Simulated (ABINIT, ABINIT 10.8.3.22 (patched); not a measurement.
# Completion of the band sum in GW: CsH (Pm-3m)

Wanted: gap and time of CsH (Pm-3m) with truncated and completed band sums.

Method: LDA and many-body steps on it, plane waves, in ABINIT 10.8.3.22 (patched build).

## (1) Set-up

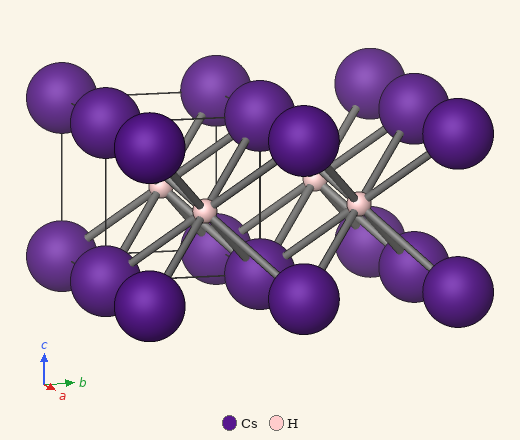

The cell as given, slightly off an axis (caesium purple, hydrogen pink). 2×2×1 cells are drawn. Some periodic images of atoms are drawn too.

The cell and positions are those that the Materials Project relaxed with its own functionals (PBE, PBE+U or r2SCAN), kept fixed. Spin-orbit coupling is left out unless a step names it.

## (2) Empty states on the mesh, 4×4×4 mesh, 51 bands

This step: ABINIT 10.8.3.22 (patched build); DFT, LDA, plane waves, norm-conserving pseudopotentials.

The sums over transitions need many empty states on a uniform mesh; this step solves for them.

File run.abi:

```
acell 3*1.0 Angstrom
rprim 
  3.818408540000 0.000000000000 0.000000000000
  0.000000000000 3.818408540000 0.000000000000
  0.000000000000 0.000000000000 3.818408540000
ntypat 2
znucl 55 1
natom 2
typat 1 2
xred 
  0.000000000000 0.000000000000 0.000000000000
  0.500000000000 0.500000000000 0.500000000000
pp_dirpath "pseudos"
pseudos "Cs.upf, H.upf"
ecut 31
ngkpt 4 4 4
nshiftk 1
shiftk 0 0 0
kptopt 1
chksymbreak 0
iscf -2
irdden 1
istwfk *1
nband 51
nbdbuf 4
tolwfr 1e-09
nstep 60
prtvol 0
indata_prefix "in"
outdata_prefix "out"
tmpdata_prefix "tmp"
```

Run with:

```sh
$ abinit run.abi > log
```

Numbers of over 12 decimals in the logs are rounded to 6 here.

The log of the run:

```text
.Version 10.8.3.22 of ABINIT. v10.8.2 released Aug 2026.

 Symmetries : space group Pm -3 m (#221); Bravais cP (primitive cubic)
[... echo of the input left out ...]
== DATASET  1 ==================================================================
-   mpi_nproc: 1, omp_nthreads: -1 (-1 if OMP is not activated)

--- !DatasetInfo
iteration_state: {dtset: 1, }
dimensions: {natom: 2, nkpt: 10, mband: 51, nsppol: 1, nspinor: 1, nspden: 1, mpw: 3136, }
cutoff_energies: {ecut:  31.0, pawecutdg:  -1.0, }
[...]
0.97717    1.13198    1.13198    1.14595    1.33458    1.33458    1.33458    1.36430
   1.55041    1.55041    1.55041    1.61818    1.62340    1.62340    1.62868    1.62868
   1.62868    1.67983    1.67983
 prteigrs : prtvol=0 or 1, do not print more k-points.

== END DATASET(S) ==============================================================
================================================================================

 -outvars: echo values of variables after computation  --------
            nband          51
             nkpt          10
          spgroup         221
 [... the other variables as echoed above ...]

 Calculation completed.
```

Run time: 24 s. Hardware: 1 MPI rank of Arm Neoverse V2, shared host; peak memory 0.08 GiB.

Numbers from this step:

| Item | Value |
| --- | --- |
| gap | 2.297 eV |
| k of the valence top | 0.5, 0.5, 0.5 |
| k of the conduction bottom | 0.5, 0, 0 |
| least direct gap | 2.488 eV |
| k points computed | 10 |
| lowest point of the top converged band, above the valence top | 37.77 eV |

On this mesh the gap is 2.297 eV.

The density comes from a self-consistent run that is not shown.

## (3) Screening, 4×4×4 mesh, 47 bands, screening to 122.5 eV

The RPA dielectric matrix is built and inverted for each q.

This step: RPA screening on LDA, plane waves, norm-conserving pseudopotentials.

Edit run.abi of step 2 so:

```diff
@@ -20,10 +20,11 @@
 chksymbreak 0
-iscf -2
-irdden 1
 istwfk *1
-nband 51
-nbdbuf 4
-tolwfr 1e-09
-nstep 60
-prtvol 0
+occopt 1
+irdwfk 1
+optdriver 3
+nband 47
+ecuteps 4.5
+inclvkb 2
+awtr 1
+symchi 1
 indata_prefix "in"
```

Run with:

```sh
$ abinit run.abi > log
```

The log of the run:

```text
.Version 10.8.3.22 of ABINIT. v10.8.2 released Aug 2026.

 Symmetries : space group Pm -3 m (#221); Bravais cP (primitive cubic)
[... echo of the input left out ...]
== DATASET  1 ==================================================================
-   mpi_nproc: 1, omp_nthreads: -1 (-1 if OMP is not activated)

--- !DatasetInfo
iteration_state: {dtset: 1, }
dimensions: {natom: 2, nkpt: 10, mband: 47, nsppol: 1, nspinor: 1, nspden: 1, mpw: 3136, }
cutoff_energies: {ecut:  31.0, pawecutdg:  -1.0, }
electrons: {nelect:   1.00000000E+01, charge:   0.00000000E+00, occopt:   1.00000000E+00, tsmear:   1.00000000E-02, }

 SCREENING: Calculation of the susceptibility and dielectric matrices

 Based on a program developped by R.W. Godby, V. Olevano, G. Onida, and L. Reining.
 Incorporated in ABINIT by V. Olevano, G.-M. Rignanese, and M. Torrent.
.Using double precision arithmetic ; gwpc =  8

[... cell and pseudopotentials left out ...]
--------------------------------------------------------------------------------

 ==== K-mesh for the wavefunctions ====
 Number of points in the irreducible wedge :    10
[... list of points left out ...]
 Together with 48 symmetry operations and time-reversal symmetry
 yields    64 points in the full Brillouin Zone.

 ==== Q-mesh for the screening function ====
 Number of points in the irreducible wedge :    10
[... list of points left out ...]
 Together with 48 symmetry operations and time-reversal symmetry
 yields    64 points in the full Brillouin Zone.

 setmesh: FFT mesh size selected  =    25x   25x   25
          total number of points  =        15625

 vcoul_init : cutoff-mode = AUXILIARY_FUNCTION
 q-points for optical limit:   1
     1)      0.000010    0.000020    0.000030

- screening: taking advantage of time-reversal symmetry
- Maximum band index for partially occupied states nbvw = 5
- Remaining bands to be divided among processors   nbcw = 42
- Number of bands treated by each node ~42

 Number of electrons calculated from density =   10.0000; Expected =   10.0000
 average of density, n =  0.026617
 r_s =    2.0777
 omega_plasma =   15.7374 [eV]

 calculating chi0 at frequencies [eV] :
  1    0.000000E+00    0.000000E+00
  2    0.000000E+00    1.573743E+01

--------------------------------------------------------------------------------
  q-point number  1        q = ( 0.000000, 0.000000, 0.000000) [r.l.u.]
--------------------------------------------------------------------------------
[... chi0 elements left out ...]
 For q-point:  0.000010 0.000020 0.000030
  dielectric constant =   3.8346
  dielectric constant without local fields =   4.3581

  Average fulfillment of the sum rule on Im[epsilon] for q-point    1 :     72.60  [%]
[... wings left out ...]
  q-point number  2        q = ( 0.250000, 0.000000, 0.000000) [r.l.u.]
--------------------------------------------------------------------------------
[... chi0 elements left out ...]
  Average fulfillment of the sum rule on Im[epsilon] for q-point    2 :     96.11  [%]

 [... 8 further q-points ...]
```

Wall time 14 s (1 MPI rank); peak memory 0.21 GiB.

This step gave:

| Item | Value |
| --- | --- |
| ε∞ with local fields, on this mesh, along the program's q direction | 3.835 |
| the same without local fields | 4.358 |
| plasma frequency | 15.74 eV |
| plane waves in the screening matrix | 171 |

Local fields lower ε∞ by 12 %. On a Γ-centred mesh this coarse the value itself is usually too large, while a short band sum pulls it down.

## (4) 47 bands

The self-energy is evaluated for the states that the input lists, and the levels follow from it, in one-shot runs by the linearised quasiparticle equation.

This step: G0W0 on LDA, plane waves, norm-conserving pseudopotentials.

Edit run.abi of step 3 so:

```diff
@@ -23,8 +23,19 @@
 irdwfk 1
-optdriver 3
+optdriver 4
 nband 47
+gwcalctyp 0
+ecutsigx 31
+symsigma 1
+nkptgw 3
+kptgw 
+  0.5000000000 0.5000000000 0.5000000000
+  0.5000000000 0.0000000000 0.0000000000
+  0.0000000000 0.0000000000 0.0000000000
+bdgw 
+  2 8
+  3 7
+  2 7
 ecuteps 4.5
-inclvkb 2
-awtr 1
-symchi 1
+irdscr 1
+ppmodel 1
 indata_prefix "in"
```

Run with:

```sh
$ abinit run.abi > log
```

The log of the run:

```text
.Version 10.8.3.22 of ABINIT. v10.8.2 released Aug 2026.

 Symmetries : space group Pm -3 m (#221); Bravais cP (primitive cubic)
[... echo of the input left out ...]
== DATASET  1 ==================================================================
-   mpi_nproc: 1, omp_nthreads: -1 (-1 if OMP is not activated)

--- !DatasetInfo
iteration_state: {dtset: 1, }
dimensions: {natom: 2, nkpt: 10, mband: 47, nsppol: 1, nspinor: 1, nspden: 1, mpw: 3136, }
cutoff_energies: {ecut:  31.0, pawecutdg:  -1.0, }
electrons: {nelect:   1.00000000E+01, charge:   0.00000000E+00, occopt:   1.00000000E+00, tsmear:   1.00000000E-02, }

 SIGMA: Calculation of the GW corrections

 Based on a program developped by R.W. Godby, V. Olevano, G. Onida, and L. Reining.
 Incorporated in ABINIT by V. Olevano, G.-M. Rignanese, and M. Torrent.
.Using double precision arithmetic ; gwpc =  8

[... cell and pseudopotentials left out ...]
--------------------------------------------------------------------------------

 ==== K-mesh for the wavefunctions ====
 Number of points in the irreducible wedge :    10
[... list of points left out ...]
 Together with 48 symmetry operations and time-reversal symmetry
 yields    64 points in the full Brillouin Zone.

 ==== Q-mesh for screening function ====
 Number of points in the irreducible wedge :    10
[... list of points left out ...]
 Together with 48 symmetry operations and time-reversal symmetry
 yields    64 points in the full Brillouin Zone.

 vcoul_init : cutoff-mode = AUXILIARY_FUNCTION
 q-points for optical limit:   1
     1)      0.000010    0.000020    0.000030
 setmesh: FFT mesh size selected  =    40x   40x   40
          total number of points  =        64000

 Number of electrons calculated from density =   10.0000; Expected =   10.0000
 average of density, n =  0.026617
 r_s =    2.0777
 omega_plasma =   15.7374 [eV]

 === KS Band Gaps ===
  >>>> For spin  1
   Minimum direct gap =   2.4881 [eV], located at k-point      :   0.5000  0.5000  0.5000
   Fundamental gap    =   2.2974 [eV], Top of valence bands at :   0.5000  0.5000  0.5000
                                       Bottom of conduction at :   0.5000  0.0000  0.0000
 SIGMA fundamental parameters:
 PLASMON POLE MODEL  1
 number of plane-waves for SigmaX                 3071
 number of plane-waves for SigmaC and W            171
 number of plane-waves for wavefunctions          3071
 number of bands                                    47
 number of independent spin polarizations            1
 number of spinorial components                      1
 number of k-points in IBZ                          10
 number of q-points in IBZ                          10
 number of symmetry operations                      48
 number of k-points in BZ                           64
 number of q-points in BZ                           64
 number of frequencies for dSigma/dE                 9
 frequency step for dSigma/dE [eV]                0.25
 number of omega for Sigma on real axis              0
 max omega for Sigma on real axis  [eV]           0.00
 zcut for avoiding poles [eV]                     0.10

 EPSILON^-1 parameters (SCR file):
 dimension of the eps^-1 matrix on file            171
 dimension of the eps^-1 matrix used               171
 number of plane-waves for wavefunctions          3071
 number of bands                                    47
 number of q-points in IBZ                          10
 number of frequencies                               2
 number of real frequencies                          1
 number of imag frequencies                          1

 matrix elements of self-energy operator (all in [eV])

 Perturbative Calculation

--- !SelfEnergy_ee
iteration_state: {dtset: 1, }
kpoint     : [   0.500,    0.500,    0.500, ]
spin       : 1
KS_gap     :    2.488
QP_gap     :    4.417
Delta_QP_KS:    1.929
data: !SigmaeeData |
     Band     E0 <VxcDFT>   SigX SigC(E0)      Z dSigC/dE  Sig(E)    E-E0       E
        2  -6.265 -12.525 -17.202   2.877   0.772  -0.295 -13.915  -1.390  -7.655
        3  -6.265 -12.525 -17.202   2.877   0.772  -0.295 -13.915  -1.390  -7.655
        4  -6.265 -12.525 -17.202   2.877   0.772  -0.295 -13.915  -1.390  -7.655
        5   2.652  -9.762 -12.821   1.710   0.771  -0.297 -10.803  -1.040   1.612
        6   5.141  -7.818  -3.689  -3.051   0.824  -0.214  -6.930   0.888   6.029
        7   5.141  -7.818  -3.689  -3.051   0.824  -0.214  -6.930   0.888   6.029
[...]
--- !SelfEnergy_ee
iteration_state: {dtset: 1, }
kpoint     : [   0.500,    0.000,    0.000, ]
spin       : 1
KS_gap     :    2.559
QP_gap     :    4.576
Delta_QP_KS:    2.017
data: !SigmaeeData |
     Band     E0 <VxcDFT>   SigX SigC(E0)      Z dSigC/dE  Sig(E)    E-E0       E
[...]
--- !SelfEnergy_ee
iteration_state: {dtset: 1, }
kpoint     : [   0.000,    0.000,    0.000, ]
spin       : 1
KS_gap     :    5.220
QP_gap     :    7.444
Delta_QP_KS:    2.224
data: !SigmaeeData |
     Band     E0 <VxcDFT>   SigX SigC(E0)      Z dSigC/dE  Sig(E)    E-E0       E
[...]
5   0.539  -8.712 -12.293   2.132   0.764  -0.309  -9.819  -1.106  -0.568
        6   5.759  -8.498  -3.789  -3.344   0.819  -0.221  -7.380   1.117   6.876
        7   5.759  -8.498  -3.789  -3.344   0.819  -0.221  -7.380   1.117   6.876

== END DATASET(S) ==============================================================
================================================================================

 -outvars: echo values of variables after computation  --------
           etotal      0.0000000000E+00
            nband          47
             nkpt          10
          spgroup         221
 [... the other variables as echoed above ...]

 Calculation completed.
```

The job ended after 14 s (1 MPI rank; peak memory 0.23 GiB).

This step gave:

| Item | Value |
| --- | --- |
| G0W0 gap on the points computed | 4.278 eV |
| starting gap on the mesh | 2.297 eV |
| k of the valence top | 0.5, 0.5, 0.5 |
| k of the conduction bottom | 0.5, 0, 0 |
| Z at the valence top | 0.771 |
| Z at the conduction bottom | 0.826 |
| least direct G0W0 gap on the computed points | 4.417 eV |

The gap on the mesh goes from 2.30 eV to 4.28 eV, a correction of +1.98 eV.

## (5) Screening, 4×4×4 mesh, 13 bands, screening to 122.5 eV

This step: RPA screening on LDA, plane waves, norm-conserving pseudopotentials.

Edit run.abi of step 4 so:

```diff
@@ -23,19 +23,8 @@
 irdwfk 1
-optdriver 4
-nband 47
-gwcalctyp 0
-ecutsigx 31
-symsigma 1
-nkptgw 3
-kptgw 
-  0.5000000000 0.5000000000 0.5000000000
-  0.5000000000 0.0000000000 0.0000000000
-  0.0000000000 0.0000000000 0.0000000000
-bdgw 
-  2 8
-  3 7
-  2 7
+optdriver 3
+nband 13
 ecuteps 4.5
-irdscr 1
-ppmodel 1
+inclvkb 2
+awtr 1
+symchi 1
 indata_prefix "in"
```

Run with:

```sh
$ abinit run.abi > log
```

The log of the run:

```text
.Version 10.8.3.22 of ABINIT. v10.8.2 released Aug 2026.

 Symmetries : space group Pm -3 m (#221); Bravais cP (primitive cubic)
[... echo of the input left out ...]
== DATASET  1 ==================================================================
-   mpi_nproc: 1, omp_nthreads: -1 (-1 if OMP is not activated)

--- !DatasetInfo
iteration_state: {dtset: 1, }
dimensions: {natom: 2, nkpt: 10, mband: 13, nsppol: 1, nspinor: 1, nspden: 1, mpw: 3136, }
cutoff_energies: {ecut:  31.0, pawecutdg:  -1.0, }
electrons: {nelect:   1.00000000E+01, charge:   0.00000000E+00, occopt:   1.00000000E+00, tsmear:   1.00000000E-02, }

 SCREENING: Calculation of the susceptibility and dielectric matrices

 Based on a program developped by R.W. Godby, V. Olevano, G. Onida, and L. Reining.
 Incorporated in ABINIT by V. Olevano, G.-M. Rignanese, and M. Torrent.
.Using double precision arithmetic ; gwpc =  8

[... cell and pseudopotentials left out ...]
--------------------------------------------------------------------------------

 ==== K-mesh for the wavefunctions ====
 Number of points in the irreducible wedge :    10
[... list of points left out ...]
 Together with 48 symmetry operations and time-reversal symmetry
 yields    64 points in the full Brillouin Zone.

 ==== Q-mesh for the screening function ====
 Number of points in the irreducible wedge :    10
[... list of points left out ...]
 Together with 48 symmetry operations and time-reversal symmetry
 yields    64 points in the full Brillouin Zone.

 setmesh: FFT mesh size selected  =    25x   25x   25
          total number of points  =        15625

 vcoul_init : cutoff-mode = AUXILIARY_FUNCTION
 q-points for optical limit:   1
     1)      0.000010    0.000020    0.000030

- screening: taking advantage of time-reversal symmetry
- Maximum band index for partially occupied states nbvw = 5
- Remaining bands to be divided among processors   nbcw = 8
- Number of bands treated by each node ~8

 Number of electrons calculated from density =   10.0000; Expected =   10.0000
 average of density, n =  0.026617
 r_s =    2.0777
 omega_plasma =   15.7374 [eV]

 calculating chi0 at frequencies [eV] :
  1    0.000000E+00    0.000000E+00
  2    0.000000E+00    1.573743E+01

--------------------------------------------------------------------------------
  q-point number  1        q = ( 0.000000, 0.000000, 0.000000) [r.l.u.]
--------------------------------------------------------------------------------
[... chi0 elements left out ...]
 For q-point:  0.000010 0.000020 0.000030
  dielectric constant =   3.7956
  dielectric constant without local fields =   4.2817

  Average fulfillment of the sum rule on Im[epsilon] for q-point    1 :     26.87  [%]
[... wings left out ...]
  q-point number  2        q = ( 0.250000, 0.000000, 0.000000) [r.l.u.]
--------------------------------------------------------------------------------
[... chi0 elements left out ...]
  Average fulfillment of the sum rule on Im[epsilon] for q-point    2 :     72.21  [%]

 [... 8 further q-points ...]
```

Run time: 3.9 s. Hardware: 1 MPI rank; peak memory 0.13 GiB.

Numbers from this step:

* ε∞ with local fields, on this mesh, along the program's q direction: 3.796
* the same without local fields: 4.282
* plasma frequency: 15.74 eV
* plane waves in the screening matrix: 171

(Continued in part 2 of 2.)

[Paths, hosts, dates, memory and timing lines, banners, echoed tables and standing remarks are left out of the program output.]

[Logs are printed without paths, hosts, clocks, repeated set-up lines and the standing remarks that a program may print on its own settings, such as how far it seeks lower states.]

[Runs of the session that timed out or met a known fault of the program may be left out.]

[Hosts, paths, dates, database ids (printed as entryN), source tags and the programs' standing remarks are cut or masked in the printed files.]

[G0W0 gaps are taken among the corrected bands and points alone; a level outside them can change the order at an edge.]

[Where the unnamed code stands beside ABINIT at settings called matched, ABINIT's density can come from a denser mesh and the files from another edition; pairs whose starting gaps differed by over 0.03 eV were left out, so agreement reads better than it is.]
